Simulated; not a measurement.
# Band structure of TiO₂

TiO₂ in the trigonal space group R3̄m, a = 2.958 Å and c = 17.659 Å. The bands below were calculated with the PBEsol functional (a plane-wave cutoff of 600 eV and 9 × 9 × 9 k-points). Dots are the computed points. Zero is the top of the valence band.

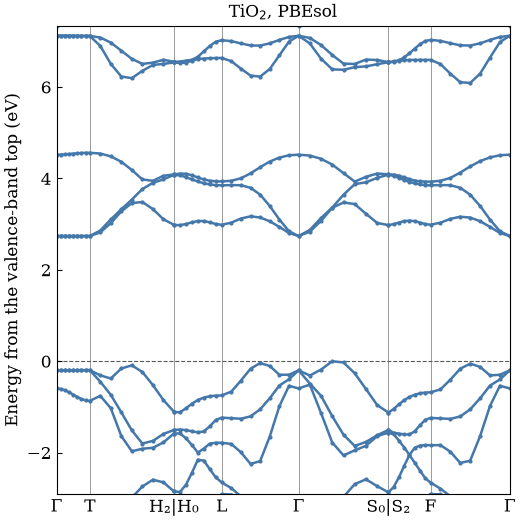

Along this path the valence-band top lies between Γ and S₀ (about 37 % of the way from Γ) and the conduction-band bottom at Γ and T. That makes an indirect gap of 2.74 eV. Vertical transitions start at 2.94 eV, at T. Gaps from PBEsol tend to fall short of measured ones, often by a third or more. TiO₂ normally takes another structure (P4₂/mnm).

| point | highest filled (eV) | lowest empty (eV) | difference (eV) |
| --- | --- | --- | --- |
| Γ | −0.20 | 2.74 | 2.94 |
| T | −0.19 | 2.74 | 2.94 |
| H₂ | −1.10 | 2.99 | 4.09 |
| H₀ | −1.10 | 2.99 | 4.09 |
| L | −0.75 | 2.99 | 3.73 |
| S₀ | −1.12 | 2.98 | 4.10 |
| S₂ | −1.12 | 2.98 | 4.10 |
| F | −0.68 | 2.99 | 3.67 |

The run (SCF, dense-mesh levels and bands, from a saved state, PBEsol, TiO2, 3 atoms, k-mesh 9×9×9, cutoff 600 eV, dense mesh 12×12×12) took 3.6 s on 4 threads of Arm Neoverse V2, shared host. The earlier runs whose files it reads are not counted.
